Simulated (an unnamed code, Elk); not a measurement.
# InF (model structure): optical spectrum from first principles, part 2 of 2

Aim: the dielectric function of InF (model structure), and the optical constants that follow from it. The cell was made here by substitution or stacking, whether or not such a phase is known. It was built so: All Cl replaced by F in the Cmcm structure of InCl. The cell is first relaxed with the unnamed code.

Elk 11.2.3 (patched build); DFT, PBE, all-electron APW+lo, Dirac cores, scalar-relativistic bands, independent-particle optical response without local fields.

So far: The starting structure; Relaxation.

## (3) Ground state

The self-consistent density comes first; it also tells whether there is a gap, which decides the occupations and the need for a Drude term.

This step: DFT, PBE, all-electron APW+lo, Dirac cores, scalar-relativistic bands, ground state (Elk 11.2.3 (patched build)).

elk.in

```
tasks
  0
  120

xctype
  20

nempty
  14

lorbcnd
  .true.

rgkmax
  7.0

swidth
  0.0018375

maxscl
  100

epsengy
  1e-05

sppath
  './'

avec
  3.486685990222 -12.880152086234 0.000000000000
  3.486685990222 12.880152086234 0.000000000000
  0.000000000000 0.000000000000 7.028315224787

atoms
  2
  'In.in'
  2
  0.635488696400 0.364511303600 0.250000000000   0.000 0.000 0.000
  0.364511303600 0.635488696400 0.750000000000   0.000 0.000 0.000
  'F.in'
  2
  0.194251863400 0.805748136600 0.750000000000   0.000 0.000 0.000
  0.805748136600 0.194251863400 0.250000000000   0.000 0.000 0.000

ngridk
  9 9 9
```

On the command line:

```
> OMP_NUM_THREADS=4 elk
```

Numbers of over 12 decimals in the logs are rounded to 6 here.

What it wrote:

```text
┌─────────────────────────┐
│ Elk code version 11.2.3 │
└─────────────────────────┘

All units are atomic (Hartree, Bohr, etc.)

┌─────────────────────────────────────────────────┐
│ Ground-state run starting from atomic densities │
└─────────────────────────────────────────────────┘

Lattice vectors :
   3.486685990      -12.88015209       0.000000000
   3.486685990       12.88015209       0.000000000
   0.000000000       0.000000000       7.028315225

Reciprocal lattice vectors :
  0.9010254042     -0.2439095930       0.000000000
  0.9010254042      0.2439095930      -0.000000000
  -0.000000000       0.000000000      0.8939817163

Unit cell volume      :    631.2698611
Brillouin zone volume :   0.3929384701

Muffin-tin inner radius fraction :   0.1000000000E-01

Nuclei treated as point charges

Species : 1 (In)
 parameters loaded from : In.in
 name : indium
 nuclear charge    :   -49.00000000
 electronic charge :    49.00000000
 atomic mass :    209300.4102
 muffin-tin radius :    2.450745851
 number of radial points in muffin-tin :   1193
 inner part over the whole radius :   0.9979194798E-02
 number on inner part of muffin-tin    :    849
 approximate nuclear radius :   0.8768807633E-04
 number of mesh points to nuclear radius :    429
 atomic positions (lattice), magnetic fields (Cartesian) :
  1 :   0.13548870  0.36451130  0.25000000    0.00000000  0.00000000  0.00000000
  2 :  -0.13548870 -0.36451130 -0.25000000    0.00000000  0.00000000  0.00000000

Species : 2 (F)
 parameters loaded from : F.in
 name : fluorine
 nuclear charge    :   -9.000000000
 electronic charge :    9.000000000
 atomic mass :    34631.97045
 muffin-tin radius :    1.885189116
 number of radial points in muffin-tin :    593
 inner part over the whole radius :   0.9881453891E-02
 number on inner part of muffin-tin    :    409
 approximate nuclear radius :   0.5278478738E-04
 number of mesh points to nuclear radius :    175
 atomic positions (lattice), magnetic fields (Cartesian) :
  1 :  -0.30574814 -0.19425186 -0.25000000    0.00000000  0.00000000  0.00000000
  2 :   0.30574814  0.19425186  0.25000000    0.00000000  0.00000000  0.00000000

Total number of atoms per unit cell :    4
Total muffin-tin volume :    179.4427898
 ratio of muffin-tin to unit cell volume :   0.2842568621

Spin treatment :
 spin-unpolarised

Number of Bravais lattice symmetries :    8
Number of crystal symmetries         :    8
Crystal has inversion symmetry
Real symmetric eigensolver will be used

k-point grid :      9     9     9
k-point offset :    0.000000000       0.000000000       0.000000000
k-point set is reduced with full crystal symmetry group
Total number of k-points :      125

Muffin-tin radius times maximum |G+k| :    7.000000000
 using average radius
Maximum |G+k| for APW functions       :    3.228830714
Maximum (1/2)|G+k|²                   :    5.212673891
Maximum |G| for potential and density :    12.00000000
Constant for pseudocharge density :    7
 order of it for each species :   14  14
 order of it for pair densities of each species (exact exchange by exxq0 0: 14) :   13   6
Radial integration step length :    1

G-vector grid sizes :     54    54    27
Number of G-vectors :    18447

Maximum angular momentum used for
 APW functions            :    8
 outer part of muffin-tin :    6
 inner part of muffin-tin :    2

Total nuclear charge    :   -116.0000000
Total core charge       :    64.00000000
Total valence charge    :    52.00000000
Total excess charge     :    0.000000000
Total electronic charge :    116.0000000

Effective Wigner radius, rₛ :    1.091162634

Number of empty states         :     56
Total number of valence states :     83
Total number of core states    :     64

Conduction state local-orbitals added automatically
Third-order local-orbitals added for an l without core states : F
Total number of local-orbitals :    246

Exchange-correlation functional :     20     0     0
 Perdew-Burke-Ernzerhof, Phys. Rev. Lett. 77, 3865 (1996)
 gradient requirement :    1
 generalised gradient approximation (GGA)

Smearing type :    3
 Fermi-Dirac
Smearing width :   0.1837500000E-02
Effective electronic temperature (K) :    580.2366081

Mixing type :    3
 Broyden mixing, J. Phys. A: Math. Gen. 17, L317 (1984)

Kohn-Sham potential initialised from atomic data

┌──────────────────────────────┐
│ Self-consistent loop started │
└──────────────────────────────┘

┌─────────────────┐
│ Loop number : 1 │
└─────────────────┘

Energies :
 Fermi                       :     0.40967279441477E-02
 sum of occupied eigenvalues :     -7204.2984123276
 electron kinetic            :      12564.137752053
 core electron kinetic       :      12090.535892695
 Coulomb                     :     -24189.622120757
 Coulomb potential           :     -19314.695550738
 nuclear-nuclear             :     -1093.1865280178
 electron-nuclear            :     -26899.172145382
 Hartree                     :      3802.7365526423
 Madelung                    :     -14532.274345388
 xc potential                :     -453.74061364193
 exchange                    :     -335.42357143246
 correlation                 :     -5.849894
 electron entropic           :    -0.50755799335369E-09
 total energy                :     -11966.757834506

Density of states at Fermi energy :   0.8610566819E-05
 (states/Hartree/unit cell)

Estimated indirect band gap :   0.5680900695E-01
 from k-point 89 to k-point 14
Estimated direct band gap   :   0.6677787041E-01
 at k-point 14

Charges :
 core                        :    64.00000000
 valence                     :    52.00000000
 interstitial                :    4.285957466
 muffin-tins (core leakage)
  species : 1 (In)
   atom 1                    :    46.78237142     (  0.3012111053E-03)
   atom 2                    :    46.78237142     (  0.3012111053E-03)
  species : 2 (F)
   atom 1                    :    9.074649850     ( -0.2906469652E-06)
   atom 2                    :    9.074649850     ( -0.2906469652E-06)
 total in muffin-tins        :    111.7140425
 total calculated charge     :    115.9994673
 total charge                :    116.0000000
 error                       :   0.5327141238E-03

┌─────────────────┐
│ Loop number : 2 │
└─────────────────┘

Energies :
 Fermi                       :     0.48029292218077E-02
 sum of occupied eigenvalues :     -7204.2163583049
 electron kinetic            :      12563.912924796
 core electron kinetic       :      12090.429169613
 Coulomb                     :     -24189.563290020
 Coulomb potential           :     -19314.679887319
 nuclear-nuclear             :     -1093.1865280178
 electron-nuclear            :     -26899.067086569
 Hartree                     :      3802.6903245672
 Madelung                    :     -14532.223346360
 xc potential                :     -453.44939578230
 exchange                    :     -335.41027993186
 correlation                 :     -5.849817
 electron entropic           :    -0.49878432443194E-09
 total energy                :     -11966.910462560

Density of states at Fermi energy :   0.8453866159E-05
 (states/Hartree/unit cell)

Estimated indirect band gap :   0.5679591693E-01
 from k-point 89 to k-point 14
Estimated direct band gap   :   0.6652067442E-01
 at k-point 14

Charges :
 core                        :    64.00000000
 valence                     :    52.00000000
 interstitial                :    4.296416985
 muffin-tins (core leakage)
  species : 1 (In)
   atom 1                    :    46.78447383     (  0.3010907092E-03)
   atom 2                    :    46.78447383     (  0.3010907092E-03)
  species : 2 (F)
   atom 1                    :    9.067317680     ( -0.2906467307E-06)
   atom 2                    :    9.067317680     ( -0.2906467307E-06)
 total in muffin-tins        :    111.7035830
 total calculated charge     :    115.9994676
 total charge                :    116.0000000
 error                       :   0.5324083822E-03

RMS change in Kohn-Sham potential (target) :   0.8472475166     (  0.1000000000E-05)
Absolute change in total energy (target)   :   0.1526280544     (  0.1000000000E-04)

[... 14 loops left out ...]

┌──────────────────┐
│ Loop number : 17 │
└──────────────────┘

Energies :
 Fermi                       :     0.85260765288330E-01
 sum of occupied eigenvalues :     -7195.7299373972
 electron kinetic            :      12561.297008774
 core electron kinetic       :      12089.884595839
 Coulomb                     :     -24186.880300613
 Coulomb potential           :     -19312.716218510
 nuclear-nuclear             :     -1093.1865280178
 electron-nuclear            :     -26895.459942231
 Hartree                     :      3801.7661696360
 Madelung                    :     -14530.522191358
 xc potential                :     -444.31072766084
 exchange                    :     -334.93603600055
 correlation                 :     -5.847974
 electron entropic           :    -0.26408800153118E-09
 total energy                :     -11966.367301775

Density of states at Fermi energy :   0.4334148161E-05
 (states/Hartree/unit cell)

Estimated indirect band gap :   0.5833124328E-01
 from k-point 64 to k-point 14
Estimated direct band gap   :   0.5969969939E-01
 at k-point 14

Charges :
 core                        :    64.00000000
 valence                     :    52.00000000
 interstitial                :    4.636287184
 muffin-tins (core leakage)
  species : 1 (In)
   atom 1                    :    46.90355148     (  0.2963094467E-03)
   atom 2                    :    46.90355148     (  0.2963094467E-03)
  species : 2 (F)
   atom 1                    :    8.778304929     ( -0.2906412782E-06)
   atom 2                    :    8.778304929     ( -0.2906412782E-06)
 total in muffin-tins        :    111.3637128
 total calculated charge     :    115.9994792
 total charge                :    116.0000000
 error                       :   0.5207966349E-03

RMS change in Kohn-Sham potential (target) :   0.2926819515E-07 (  0.1000000000E-05)
Absolute change in total energy (target)   :   0.3481101885E-05 (  0.1000000000E-04)

Convergence targets achieved

┌──────────────────┐
│ Loop number : 18 │
└──────────────────┘

Energies :
 Fermi                       :     0.85260760194304E-01
 sum of occupied eigenvalues :     -7195.7299374666
 electron kinetic            :      12561.297008890
 core electron kinetic       :      12089.884595960
 Coulomb                     :     -24186.880299973
 Coulomb potential           :     -19312.716218357
 nuclear-nuclear             :     -1093.1865280178
 electron-nuclear            :     -26895.459941090
 Hartree                     :      3801.7661691346
 Madelung                    :     -14530.522190795
 xc potential                :     -444.31072799995
 exchange                    :     -334.93603595372
 correlation                 :     -5.847974
 electron entropic           :    -0.26408842743821E-09
 total energy                :     -11966.367300973

Density of states at Fermi energy :   0.4334155547E-05
 (states/Hartree/unit cell)

Estimated indirect band gap :   0.5833123697E-01
 from k-point 64 to k-point 14
Estimated direct band gap   :   0.5969969311E-01
 at k-point 14

Charges :
 core                        :    64.00000000
 valence                     :    52.00000000
 interstitial                :    4.636287220
 muffin-tins (core leakage)
  species : 1 (In)
   atom 1                    :    46.90355148     (  0.2963094463E-03)
   atom 2                    :    46.90355148     (  0.2963094463E-03)
  species : 2 (F)
   atom 1                    :    8.778304912     ( -0.2906409229E-06)
   atom 2                    :    8.778304912     ( -0.2906409229E-06)
 total in muffin-tins        :    111.3637128
 total calculated charge     :    115.9994792
 total charge                :    116.0000000
 error                       :   0.5207966318E-03

┌──────────────────────────────┐
│ Self-consistent loop stopped │
└──────────────────────────────┘

Warning : core states of species 1 leak from the muffin-tin :   0.2963094463E-03

Wrote STATE.OUT
```

Read-outs, printed or worked out from the files:

* total energy: -11966 Ha
* Fermi energy: 2.320 eV
* DOS at the Fermi level: 1.59e-7 states/eV/cell
* gap on the k-mesh: 1.587 eV
* direct gap on the mesh: 1.625 eV

There is a gap, 1.59 eV on this mesh (points off the mesh can give less), so no carriers' term is needed.

## (4) Independent particles

The spectrum is a sum over vertical transitions between filled and empty bands at the fixed density, so many empty bands are needed.

This step: DFT, PBE, all-electron APW+lo, Dirac cores, scalar-relativistic bands, independent-particle optical response without local fields (Elk 11.2.3 (patched build)).

Changes to elk.in since step 3:

```diff
@@ -1,4 +1,8 @@
 tasks
-  0
-  120
+  121
+
+optcomp
+  1 1
+  2 2
+  3 3
 
@@ -17,9 +21,7 @@
 swidth
-  0.0018375
+  0.0055124
 
-maxscl
-  100
-
-epsengy
-  1e-05
+wplot
+  400 100 0
+  0.0 0.80849
```

On the command line:

```
> OMP_NUM_THREADS=4 elk
```

What it wrote:

```text
┌─────────────────────────────────┐
│ Elk code version 11.2.3 started │
└─────────────────────────────────┘

Info(readinput): the functional depends on the density's gradient
 muffin-tin radial points multiplied by    2.00000
 (not where nrmtscf is given)

┌────────────────────┐
│ Current task : 121 │
└────────────────────┘
Info(checkmt): changed muffin-tin radius of species 1 (In) from   2.6000 to   2.4507
Info(checkmt): changed muffin-tin radius of species 2 (F) from   2.0000 to   1.8852

Info(findsymcrys): atomic basis shift (lattice) :
  0.5000000000       0.000000000       0.000000000
See GEOMETRY.OUT for new atomic positions

Info(dielectric):
 dielectric tensor written to EPSILON_ij.OUT
 optical conductivity written to SIGMA_ij.OUT
 for components
  i = 1, j = 1
  i = 2, j = 2
  i = 3, j = 3

┌──────────────────┐
│ Elk code stopped │
└──────────────────┘
```

Numbers from this step:

| Quantity | Value |
| --- | --- |
| electronic dielectric constant ε∞, mean over x, y and z (by symmetry where fewer were run) | 5.549 |
| main peak of Im epsilon, first axis | 3.180 eV |

Values under the direct gap are tails of Lorentzian lines. Table of Im ε by photon energy; read off at these points:

```tsv
photon energy (eV)	E ∥ x	E ∥ y	E ∥ z
0.0	0	0	0
1.0	0.111	0.0953	0.133
2.0	0.577	0.634	0.743
3.0	8.78	3.62	7.53
3.2	11.4	5.08	7.75
3.4	8.70	7.11	10.7
3.7	7.58	7.61	9.84
4.0	6.70	7.04	7.22
5.0	3.87	4.67	2.81
6.0	2.83	2.75	1.92
7.0	1.75	2.26	2.02
8.0	2.05	1.85	1.99
9.0	1.47	1.20	1.36
10.0	0.987	0.870	0.907
11.0	0.990	1.16	1.01
12.0	0.485	0.504	0.609
13.0	0.451	0.342	0.369
14.0	0.477	0.455	0.365
15.0	0.484	0.672	0.530
16.0	0.674	0.609	0.695
17.0	0.650	0.651	0.580
18.0	0.531	0.498	0.523
19.0	0.507	0.560	0.533
20.0	0.641	0.614	0.672
21.0	0.463	0.418	0.440
```

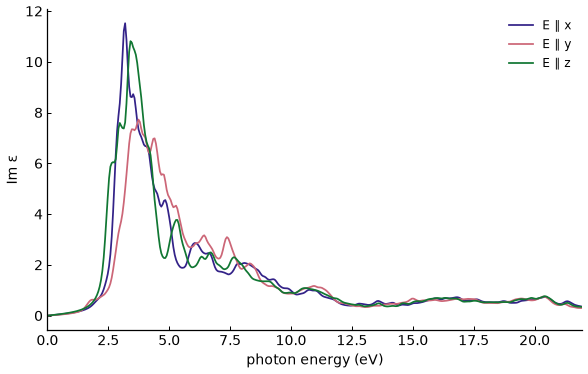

Im ε, plotted against photon energy.

The Re ε by photon energy:

```tsv
photon energy (eV)	E ∥ x	E ∥ y	E ∥ z
0	5.60	5.17	5.89
2	7.47	6.24	8.35
4	0.831	2.96	-0.829
6	0.821	0.641	0.413
8	0.582	6.0e-4	0.0213
10	0.158	0.381	0.436
12	0.379	0.265	0.337
14	0.834	0.885	0.847
16	0.955	0.870	0.956
18	0.815	0.801	0.866
20	0.876	0.814	0.817
```

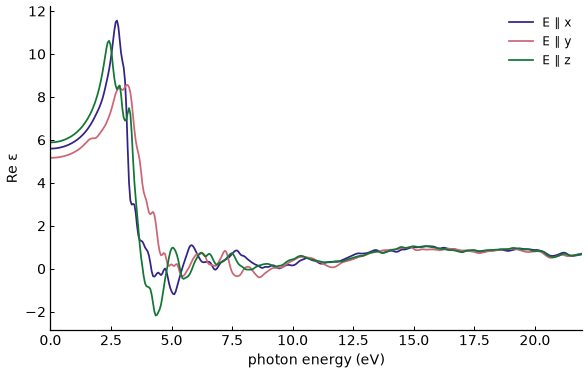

Re ε against photon energy.

The reflectivity at normal incidence has structure finer than the step of the table below, so its rows give means over 1 eV, whole bins alone (the curve runs from 0 to 21.9 eV). Peaks (eV: height): E ∥ x 3.2: 38.9, 5.1: 35.3, 6.8: 21.3, 8.7: 18.2; E ∥ y 4.5: 32.6, 6.5: 22.3, 7.6: 25.3, 8.6: 25.3, 11.7: 15.6, 20.6: 5.24; E ∥ z 4.3: 43.2, 5.4: 28.6, 6.8: 19.2, 8.1: 19.9.

The reflectivity at normal incidence by photon energy; means over each step:

```tsv
photon energy (eV)	E ∥ x (%)	E ∥ y (%)	E ∥ z (%)
1	17.6	16.1	18.6
2	22.1	18.9	24.5
3	34.2	26.6	32.5
4	33.8	30.7	40.4
5	29.9	29.6	25.5
6	17.0	21.1	18.8
7	16.5	19.9	16.2
8	14.5	22.0	18.3
9	16.9	20.0	14.8
10	12.2	10.0	8.97
11	9.75	10.9	9.68
12	6.31	10.6	7.45
13	2.01	2.52	2.43
14	1.92	1.40	1.33
15	1.34	2.09	1.55
16	2.33	2.22	2.56
17	2.77	2.70	2.54
18	2.27	2.24	1.99
19	1.91	2.14	1.97
20	2.80	3.25	3.15
21	3.24	3.53	3.51
```

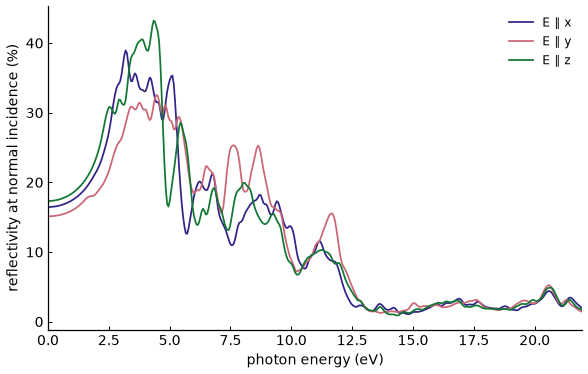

Reflectivity at normal incidence, plotted against photon energy.

The loss function −Im 1/ε at q → 0 has structure finer than the step of the table below, so its rows give means over 2 eV, whole bins alone (the curve runs from 0 to 21.9 eV). Peaks (eV: height): E ∥ x 5.5: 0.522, 10.2: 1.08, 11.9: 1.33, 17.0: 0.627, 20.7: 0.836, 21.5: 0.812; E ∥ y 9.7: 1.08, 11.9: 1.65, 20.7: 0.975; E ∥ z 4.8: 0.439, 9.7: 1.02, 12.0: 1.27, 16.9: 0.625, 20.8: 0.921.

Values under the direct gap are tails of Lorentzian lines. Loss function −Im 1/ε at q → 0 against energy loss; means over each step:

```tsv
energy loss (eV)	E ∥ x	E ∥ y	E ∥ z
2	0.0146	0.0166	0.0218
4	0.152	0.118	0.174
6	0.404	0.321	0.392
8	0.521	0.496	0.564
10	0.869	0.872	0.841
12	0.989	1.13	1.03
14	0.508	0.476	0.466
16	0.469	0.521	0.496
18	0.554	0.556	0.517
20	0.595	0.673	0.630
```

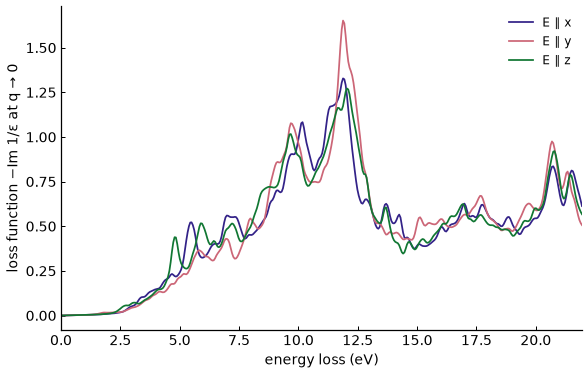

Loss function −Im 1/ε at q → 0, plotted against energy loss.

Table of refractive index n and extinction k by photon energy:

```tsv
photon energy (eV)	n, E ∥ x	k, E ∥ x	n, E ∥ y	k, E ∥ y
0.0	2.37	0	2.27	0
2.5	3.15	0.282	2.72	0.195
5.0	1.22	1.59	1.56	1.49
7.5	1.11	0.738	1.16	1.23
10.0	0.761	0.649	0.816	0.533
12.5	0.837	0.238	0.724	0.279
15.0	1.03	0.235	1.02	0.330
17.5	0.980	0.316	0.948	0.343
20.0	0.990	0.324	0.958	0.321
```

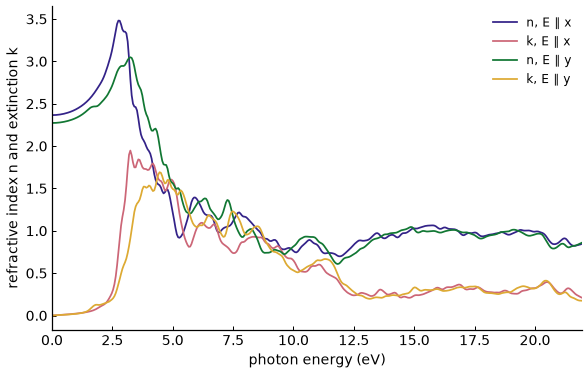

Refractive index n and extinction k, plotted against photon energy.

From ε follow the optical constants at some laser and lamp lines:

```tsv
wavelength (nm)	n x	k x	R (%) x	1/α x	n y	k y	R (%) y	1/α y
1550	2.41	0.017	17.1	7.2 µm	2.31	0.015	15.7	8.3 µm
1064	2.46	0.028	17.9	3.0 µm	2.36	0.027	16.4	3.2 µm
532	2.97	0.186	24.7	228 nm	2.62	0.159	20.2	266 nm
450	3.48	0.765	32.6	47 nm	2.91	0.376	24.6	95 nm
405	3.34	1.473	36.4	22 nm	2.98	0.658	26.7	49 nm
248	1.22	1.590	34.6	12 nm	1.56	1.495	29.0	13 nm
193	1.18	1.041	19.1	15 nm	1.36	1.163	21.4	13 nm
```

Below the direct gap, k and the depth come from the tails of the Lorentzian lines, not from transitions.

Rows near the edge hang on the gap, which this functional as a rule makes too small, and phonon-assisted absorption is left out.

## (5) Summary of results

| Property | Result |
| --- | --- |
| electronic dielectric constant ε∞, mean over x, y and z (by symmetry where fewer were run) (independent particles) | 5.55 |
| main peak of Im epsilon, first axis | 3.18 eV |

**Reading.** At this level (PBE, independent particles) InF has a mean ε∞ = 5.55 and n = 2.41 at 1550 nm (E ∥ x), and Im ε peaks at 3.2 eV (E ∥ x). The cell grew by 37.6 % in volume. On the mesh the gap is 1.59 eV and the least direct gap 1.62 eV. Distinct maxima of Im ε, read by a parabola through the highest points, lie at 3.18 eV (12) and 6.07 eV (2.9) for E ∥ x. The static values by axis are 5.60 (x), 5.17 (y), 5.89 (z). Excitons and phonon-assisted transitions are missing, and so are local fields; PBE gaps are as a rule too small, which pulls the onset down and ε∞ up. Spin-orbit coupling is left out although heavy atoms are present. The sum runs over mesh points, so small or evenly spaced maxima can still be ripples of the mesh. The cell grew by 38 % in the relaxation, which can come from the guessed start or, where layers or molecules are weakly bound, from the missing dispersion term; a larger cell lowers ε. Besides steps told in other documents, this task had 3 steps that ran out of time; those not told in a step above aren't shown.

[Machine, clock and banner lines and Python warnings are left out of the logs.]

[Logs are printed without paths, hosts, clocks, repeated set-up lines and the standing remarks that a program may print on its own settings, such as how far it seeks lower states.]

[Hosts, paths, dates, database ids (printed as entryN), source tags and the programs' standing remarks are cut or masked in the printed files.]
